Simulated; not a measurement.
# BGeC (doublet): correlated methods under varied settings

Aim: run BGeC (doublet) at one geometry under a spread of methods and options, and see what each costs and gives.

The runs use an electronic-structure code, Gaussian basis; the settings change from run to run.

18 further runs of the same task are left out: 9 that didn't finish, 9 set aside as unsound or not needed.

## 1. The system

The geometry is a PBE0/def2-TZVP stationary point (not a proven minimum). No spin-orbit coupling is included. The filled d shell of Ge may be among the frozen orbitals whatever the setting's name suggests; the logs give the count.

3 atoms, charge 0, spin multiplicity 2.

Atoms are counted from 1 here; the program's logs count them from 0.

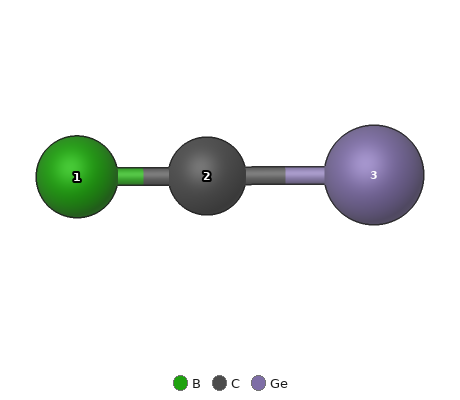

The structure; boron green, carbon dark grey, germanium purple; atoms are numbered from 1 in the order of the file.

Coordinates:

```csv
atom,x (Å),y (Å),z (Å)
B1,0.0000,0.0000,1.4986
C2,0.0000,0.0000,0.1296
Ge3,0.0000,0.0000,-1.6282
```

## 2. HF/6-31G

File in.yaml:

```yaml
crystal:
  periodic: [false, false, false]
  atoms:
    - {symbol: B, position_ang: [0.000000, 0.000000, 1.498600]}
    - {symbol: C, position_ang: [0.000000, 0.000000, 0.129600]}
    - {symbol: Ge, position_ang: [0.000000, 0.000000, -1.628200]}
basis:
  gaussian: {orbitals: 6-31G}
magnetization: {spin_polarized: false, initial_magnetization: 1}
hamiltonian: {xc: hf}
output: {forces: true, orbitals: {seedname: orbitals}}
```

Command:

```bash
$ dft run in.yaml --threads 1 --pin off --events-out ev --progress --plain --max-ram 2393MiB
```

The program printed:

```text
Functional definition: HF
  name "HF"
  cite "Fock, Z. Phys. 61, 126 (1930) doi:10.1007/BF01340294"
  parent pbe
  exchange = exact_x
  correlation = 0
504 factors; integrals over basis functions are off by at most 4.0e-4 eV
mean field evaluation 1: about -58157.9147 eV, gradient 3.0e1 eV
mean field evaluation 2: about -58157.9672 eV, gradient 3.0e1 eV
mean field evaluation 4: about -58161.6478 eV, gradient 4.5e0 eV
mean field evaluation 8: about -58161.8763 eV, gradient 7.5e-1 eV
mean field evaluation 16: about -58091.0664 eV, gradient 9.6e1 eV
mean field evaluation 32: about -58157.3916 eV, gradient 3.7e0 eV
mean field -58161.87964590 eV, -2137.4096534490 hartree, gradient 1.2e-5 eV, S^2 0.750000; 2 other end points of the search recorded, 0 dependent functions left out
the calculation of the forces begins
reference -58161.87964590 eV, -2137.4096534490 hartree; 22, 21 occupied and 25, 26 virtual orbitals, 504 factors
Total energy: -58161.87964590 eV, -2137.4096534490 hartree
Atom 0 at     0.000000     0.000000     1.498600 Å, force     0.000000    -0.000000    -0.250602 eV/Å
Atom 1 at     0.000000     0.000000     0.129600 Å, force     0.000000     0.000000    -0.379509 eV/Å
Atom 2 at     0.000000     0.000000    -1.628200 Å, force    -0.000000    -0.000000     0.630110 eV/Å
Dipole moment:    -0.000000    -0.000000    -0.033898 e Å
```

It took 3.5 s on 1 thread of Intel Xeon at 2.50GHz, shared host.

## 3. CISD/6-31G

Changes to in.yaml since step 2:

```diff
@@ -9,3 +9,2 @@
 magnetization: {spin_polarized: false, initial_magnetization: 1}
-hamiltonian: {xc: hf}
-output: {forces: true, orbitals: {seedname: orbitals}}
+correlation: {active_space: {ras: {orbitals: [5, 1, 25], electrons: 11, max_holes: 2, max_particles: 2}, fixed_orbitals: true}}
```

Same command.

The program printed:

```text
Functional definition: HF
  name "HF"
  cite "Fock, Z. Phys. 61, 126 (1930) doi:10.1007/BF01340294"
  parent pbe
  exchange = exact_x
  correlation = 0
504 factors; integrals over basis functions are off by at most 4.0e-4 eV
mean field evaluation 1: about -58157.9147 eV, gradient 3.0e1 eV
mean field evaluation 2: about -58157.9672 eV, gradient 3.0e1 eV
mean field evaluation 4: about -58161.6478 eV, gradient 4.5e0 eV
mean field evaluation 8: about -58161.8763 eV, gradient 7.5e-1 eV
mean field evaluation 16: about -58157.6878 eV, gradient 2.3e1 eV
mean field evaluation 32: about -58160.0068 eV, gradient 1.6e0 eV
mean field -58161.87964590 eV, -2137.4096534490 hartree, gradient 7.1e-6 eV, S^2 0.750000; 3 other end points of the search recorded, 0 dependent functions left out
reference -58161.87964590 eV, -2137.4096534490 hartree; 22, 21 occupied and 25, 26 virtual orbitals, 504 factors
state -58166.57746891 eV, -2137.5822952600 hartree
Total energy: -58166.57746891 eV, -2137.5822952600 hartree
```

Run time: 6 s. Hardware: 1 thread of Intel Xeon at 2.50GHz, shared host.

From the report: 11,676 determinants.

## 4. MP2 on ROHF/6-31G*

File in.yaml:

```yaml
crystal:
  periodic: [false, false, false]
  atoms:
    - {symbol: B, position_ang: [0.000000, 0.000000, 1.498600]}
    - {symbol: C, position_ang: [0.000000, 0.000000, 0.129600]}
    - {symbol: Ge, position_ang: [0.000000, 0.000000, -1.628200]}
basis:
  gaussian: {orbitals: "6-31G*"}
magnetization: {spin_polarized: false, initial_magnetization: 1}
correlation: {method: mp2, electrons: outside_noble_gas}
accuracy: high
```

Launched as before.

The program printed:

```text
Functional definition: HF
  name "HF"
  cite "Fock, Z. Phys. 61, 126 (1930) doi:10.1007/BF01340294"
  parent pbe
  exchange = exact_x
  correlation = 0
1138 factors; integrals over basis functions are off by at most 4.1e-9 eV
mean field evaluation 1: about -58159.5578 eV, gradient 3.1e1 eV
mean field evaluation 2: about -58159.5883 eV, gradient 3.1e1 eV
mean field evaluation 4: about -58163.3059 eV, gradient 5.1e0 eV
mean field evaluation 8: about -58163.5590 eV, gradient 9.2e-1 eV
mean field evaluation 16: about -58163.5623 eV, gradient 3.0e-8 eV
mean field evaluation 32: about -58159.1856 eV, gradient 2.3e-7 eV
mean field evaluation 64: about -58162.5602 eV, gradient 9.8e0 eV
mean field -58163.56225291 eV, -2137.4714881160 hartree, gradient 3.5e-8 eV, S^2 0.750000; 6 other end points of the search recorded, 0 dependent functions left out
mean field evaluation 96: about -58163.7845 eV, gradient 8.5e-2 eV
mean field evaluation 128: about -58163.7362 eV, gradient 2.0e0 eV
mean field evaluation 160: about -58162.2402 eV, gradient 2.6e-3 eV
mean field evaluation 192: about -58161.6934 eV, gradient 5.9e0 eV
16 core orbitals not correlated: weight in the atoms' cores, before any rotation towards them, 0.999 or more for the frozen orbitals, at most 0.001 for the correlated occupied ones
reference -58163.56225291 eV, -2137.4714881160 hartree; 6, 5 occupied and 43, 44 virtual orbitals, 1138 factors
second order -6.92072583 eV of doubles, -0.03152454 eV of singles
Total energy: -58170.51450328 eV, -2137.7269786047 hartree
```

It took 26 s on 1 thread of Intel Xeon at 2.50GHz, shared host.

## 5. MP2 on UHF/STO-3G

File in.yaml:

```yaml
crystal:
  periodic: [false, false, false]
  atoms:
    - {symbol: B, position_ang: [0.000000, 0.000000, 1.498600]}
    - {symbol: C, position_ang: [0.000000, 0.000000, 0.129600]}
    - {symbol: Ge, position_ang: [0.000000, 0.000000, -1.628200]}
basis:
  gaussian: {orbitals: STO-3G}
magnetization: {spin_polarized: true, initial_magnetization: 1}
correlation: {method: mp2, electrons: valence}
```

Launched as before.

The program printed:

```text
Functional definition: HF
  name "HF"
  cite "Fock, Z. Phys. 61, 126 (1930) doi:10.1007/BF01340294"
  parent pbe
  exchange = exact_x
  correlation = 0
306 factors; integrals over basis functions are off by at most 6.9e-5 eV
mean field evaluation 1: about -57503.1715 eV, gradient 1.4e1 eV
mean field evaluation 2: about -57503.1900 eV, gradient 1.4e1 eV
mean field evaluation 4: about -57505.4302 eV, gradient 3.6e0 eV
mean field evaluation 8: about -57506.0703 eV, gradient 9.2e-1 eV
mean field evaluation 16: about -57506.1971 eV, gradient 3.1e-2 eV
mean field evaluation 32: about -57506.1971 eV, gradient 5.2e-6 eV
mean field evaluation 64: about -57506.1888 eV, gradient 1.1e-1 eV
mean field evaluation 96: about -57506.1971 eV, gradient 7.1e-6 eV
mean field evaluation 128: about -57504.1288 eV, gradient 2.9e-6 eV
mean field evaluation 160: about -57506.1624 eV, gradient 5.0e-1 eV
mean field evaluation 192: about -57505.8255 eV, gradient 2.0e-1 eV
mean field evaluation 224: about -57504.0836 eV, gradient 1.5e0 eV
mean field evaluation 256: about -57506.1971 eV, gradient 3.5e-5 eV
mean field -57506.19741321 eV, -2113.3137758350 hartree, gradient 3.2e-6 eV, S^2 1.308929; 14 other end points of the search recorded, 0 dependent functions left out
11 core orbitals not correlated: weight in the atoms' cores, before any rotation towards them, 1.000 or more for the frozen orbitals, at most 0.000 for the correlated occupied ones
reference -57506.19741321 eV, -2113.3137758350 hartree; 11, 10 occupied and 6, 7 virtual orbitals, 306 factors
second order -3.77900485 eV of doubles, -0.00000000 eV of singles
Total energy: -57509.97641807 eV, -2113.4526517018 hartree
```

It took 10 s on 1 thread of Intel Xeon at 2.50GHz, shared host.

From the report: ⟨S²⟩ of the determinant 1.309 (pure doublet: 0.75). The determinant is far from a pure spin state, so its energy mixes those of several spin states (harmless only where they are near-degenerate, as at dissociation).

## 6. NEVPT2(15,9)/STO-3G

Changes to in.yaml since step 5:

```diff
@@ -8,3 +8,4 @@
   gaussian: {orbitals: STO-3G}
-magnetization: {spin_polarized: true, initial_magnetization: 1}
-correlation: {method: mp2, electrons: valence}
+magnetization: {spin_polarized: false, initial_magnetization: 1}
+correlation: {method: sc_nevpt2, electrons: valence, active_space: {window: {electrons: 15, orbitals: 9}}}
+output: {forces: true}
```

The command is unchanged.

The program printed:

```text
Functional definition: HF
  name "HF"
  cite "Fock, Z. Phys. 61, 126 (1930) doi:10.1007/BF01340294"
  parent pbe
  exchange = exact_x
  correlation = 0
306 factors; integrals over basis functions are off by at most 6.9e-5 eV
mean field evaluation 1: about -57503.1694 eV, gradient 1.8e1 eV
mean field evaluation 2: about -57503.1879 eV, gradient 1.8e1 eV
mean field evaluation 4: about -57505.5497 eV, gradient 3.7e0 eV
mean field evaluation 8: about -57505.7763 eV, gradient 1.4e-1 eV
mean field evaluation 16: about -57503.6685 eV, gradient 2.9e0 eV
mean field evaluation 32: about -57503.6686 eV, gradient 2.9e0 eV
mean field -57505.77498842 eV, -2113.2982520102 hartree, gradient 1.8e-6 eV, S^2 0.750000; 4 other end points of the search recorded, 0 dependent functions left out
reference -57505.77498842 eV, -2113.2982520102 hartree; 22, 21 occupied and 6, 7 virtual orbitals, 306 factors
state -57506.52458258 eV, -2113.3257990873 hartree
state -57506.52458258 eV, -2113.3257990873 hartree; corrected -57509.57495026 eV, -2113.4378980320 hartree
state -57504.73384885 eV, -2113.2599908367 hartree
state -57504.73384885 eV, -2113.2599908367 hartree; corrected -57506.80775535 eV, -2113.3362054949 hartree
state -57506.52458258 eV, -2113.3257990873 hartree; corrected -57509.57495026 eV, -2113.4378980320 hartree
WARN: 3 active orbitals are nearly empty or full. The corrections depend on them more than the energy does, and are more stable in an active space without them
the calculation of the forces begins
WARN: the results are in doubt because the forces break the atoms' symmetry
Total energy: -57509.57495026 eV, -2113.4378980320 hartree
Atom 0 at     0.000000     0.000000     1.498600 Å, force    -0.001929    -0.000000    -1.142354 eV/Å
Atom 1 at     0.000000     0.000000     0.129600 Å, force     0.003432     0.000000    -5.142778 eV/Å
Atom 2 at     0.000000     0.000000    -1.628200 Å, force    -0.001503    -0.000000     6.285132 eV/Å
Dipole moment:     0.006136     0.000000    -0.025191 e Å
In doubt: the forces break the atoms' symmetry
```

Wall time 34 s (1 thread of Intel Xeon at 2.50GHz, shared host).

From the report: 324 determinants; active occupations 2.00, 2.00, 2.00, 2.00, 2.00, 1.99, 1.87, 1.00, 0.14. The program marks this result as in doubt; its last lines say why.

## 7. CCSDT(Q) on ROHF/STO-3G

File in.yaml:

```yaml
crystal:
  periodic: [false, false, false]
  atoms:
    - {symbol: B, position_ang: [0.000000, 0.000000, 1.498600]}
    - {symbol: C, position_ang: [0.000000, 0.000000, 0.129600]}
    - {symbol: Ge, position_ang: [0.000000, 0.000000, -1.628200]}
basis:
  gaussian: {orbitals: STO-3G, fitting: {mean_field: def2-universal-jkfit}}
magnetization: {spin_polarized: false, initial_magnetization: 1}
hamiltonian: {pseudopotentials: {relativity: none}}
correlation: {method: ccsdt_q, electrons: valence}
```

Launched as before.

The program printed:

```text
Functional definition: HF
  name "HF"
  cite "Fock, Z. Phys. 61, 126 (1930) doi:10.1007/BF01340294"
  parent pbe
  exchange = exact_x
  correlation = 0
416 factors; integrals over basis functions are off by at most 1.6e-2 eV
mean field evaluation 1: about -57503.1944 eV, gradient 1.8e1 eV
mean field evaluation 2: about -57504.1662 eV, gradient 1.8e1 eV
mean field evaluation 4: about -57505.7662 eV, gradient 1.8e0 eV
mean field evaluation 8: about -57505.7952 eV, gradient 7.9e-7 eV
mean field evaluation 16: about -57503.6833 eV, gradient 2.9e0 eV
mean field evaluation 32: about -57503.7700 eV, gradient 5.4e-2 eV
mean field evaluation 64: about -57496.9358 eV, gradient 3.8e0 eV
mean field evaluation 96: about -57503.7700 eV, gradient 5.1e-2 eV
mean field -57505.79522965 eV, -2113.2989958618 hartree, gradient 7.9e-7 eV, S^2 0.750000; 3 other end points of the search recorded, 0 dependent functions left out
mean field evaluation 128: about -57506.2173 eV, gradient 2.6e-4 eV
mean field evaluation 160: about -57501.4466 eV, gradient 1.5e1 eV
mean field evaluation 192: about -57506.2173 eV, gradient 4.4e-3 eV
mean field evaluation 224: about -57506.2173 eV, gradient 2.3e-5 eV
mean field evaluation 256: about -57506.1775 eV, gradient 1.6e0 eV
mean field evaluation 288: about -57506.1534 eV, gradient 2.3e0 eV
determinant -57505.79522965 eV, -2113.2989958618 hartree, with singles and doubles -57510.56216583 eV, -2113.4741775350 hartree
determinant -57503.77003803 eV, -2113.2245714424 hartree, with singles and doubles -57507.86330166 eV, -2113.3749961062 hartree
unrestricted determinant -57506.21761698 eV, -2113.3145183097 hartree, S^2 1.3090
11 core orbitals not correlated: weight in the atoms' cores, before any rotation towards them, 1.000 or more for the frozen orbitals, at most 0.000 for the correlated occupied ones
reference -57505.79522965 eV, -2113.2989958618 hartree; 11, 10 occupied and 6, 7 virtual orbitals, 416 factors
second order -4.55126025 eV of doubles, -0.03355627 eV of singles
cycle   1  -4.29296695 eV  change    2.9e-1 eV  update   1.7e-1
cycle   2  -4.77302563 eV  change   -4.8e-1 eV  update   1.4e-1
cycle   3  -5.22951532 eV  change   -4.6e-1 eV  update   4.7e-2
cycle   4  -5.31255400 eV  change   -8.3e-2 eV  update   2.3e-2
cycle   5  -5.27112581 eV  change    4.1e-2 eV  update   1.4e-2
cycle   6  -5.28759420 eV  change   -1.6e-2 eV  update   8.3e-3
cycle   7  -5.30188440 eV  change   -1.4e-2 eV  update   6.2e-3
cycle   8  -5.31049701 eV  change   -8.6e-3 eV  update   5.7e-3
cycle   9  -5.30924272 eV  change    1.3e-3 eV  update   5.3e-3
cycle  10  -5.31111459 eV  change   -1.9e-3 eV  update   5.3e-3
cycle  11  -5.31253812 eV  change   -1.4e-3 eV  update   4.8e-3
cycle  12  -5.31184901 eV  change    6.9e-4 eV  update   1.0e-2
cycle  13  -5.31260835 eV  change   -7.6e-4 eV  update   6.4e-3
cycle  14  -5.31243308 eV  change    1.8e-4 eV  update   2.7e-3
cycle  15  -5.31248808 eV  change   -5.5e-5 eV  update   1.9e-3
cycle  16  -5.31235785 eV  change    1.3e-4 eV  update   1.5e-3
cycle  17  -5.31228461 eV  change    7.3e-5 eV  update   4.0e-4
cycle  18  -5.31231131 eV  change   -2.7e-5 eV  update   3.6e-4
cycle  19  -5.31233650 eV  change   -2.5e-5 eV  update   1.2e-4
cycle  20  -5.31234487 eV  change   -8.4e-6 eV  update   1.2e-4
cycle  21  -5.31236024 eV  change   -1.5e-5 eV  update   1.2e-4
cycle  22  -5.31236341 eV  change   -3.2e-6 eV  update   1.3e-4
cycle  23  -5.31235171 eV  change    1.2e-5 eV  update   8.0e-5
cycle  24  -5.31233801 eV  change    1.4e-5 eV  update   7.2e-5
cycle  25  -5.31233406 eV  change    4.0e-6 eV  update   6.4e-5
cycle  26  -5.31232833 eV  change    5.7e-6 eV  update   2.2e-5
cycle  27  -5.31232528 eV  change    3.1e-6 eV  update   1.9e-5
cycle  28  -5.31232702 eV  change   -1.7e-6 eV  update   9.7e-6
cycle  29  -5.31232880 eV  change   -1.8e-6 eV  update   1.1e-5
cycle  30  -5.31232861 eV  change    1.9e-7 eV  update   5.6e-6
cycle  31  -5.31232825 eV  change    3.6e-7 eV  update   5.9e-6
cycle  32  -5.31232859 eV  change   -3.4e-7 eV  update   6.3e-6
cycle  33  -5.31232821 eV  change    3.8e-7 eV  update   3.5e-6
cycle  34  -5.31232794 eV  change    2.7e-7 eV  update   1.2e-6
perturbative correction -0.01826720 eV, -0.0006713072 hartree
Total energy: -57511.12582479 eV, -2113.4948916199 hartree
```

Wall time 45 s (1 thread of Intel Xeon at 2.50GHz, shared host); peak memory 0.42 GiB.

From the report: correlation -5.3306 eV; T1 0.028; largest double amplitude 0.13.

## 8. The runs in one table

 † marks a result that the program doubts.

```csv
level,correlated,functions,energy (eV),time
HF/6-31G,,47,-58161.8796,3.5 s
CISD/6-31G,outside noble gas,47,-58166.5775,6 s
MP2 on ROHF/6-31G*,outside noble gas,65,-58170.5145,26 s
MP2 on UHF/STO-3G,valence,28,-57509.9764,10 s
"NEVPT2(15,9)/STO-3G †",valence,28,-57509.5750,34 s
CCSDT(Q) on ROHF/STO-3G,valence,28,-57511.1258,45 s
```

## 9. Outcome

```
quantity                          value
    runs                              6
quickest                HF/6-31G, 3.5 s
 slowest  CCSDT(Q) on ROHF/STO-3G, 45 s
```

**Reading.** Total energies in different bases, with other cores or another treatment of relativity can't be set against each other. CCSDT(Q) on ROHF/STO-3G took 13 times as long as HF/6-31G; the jobs differ in more than the method.
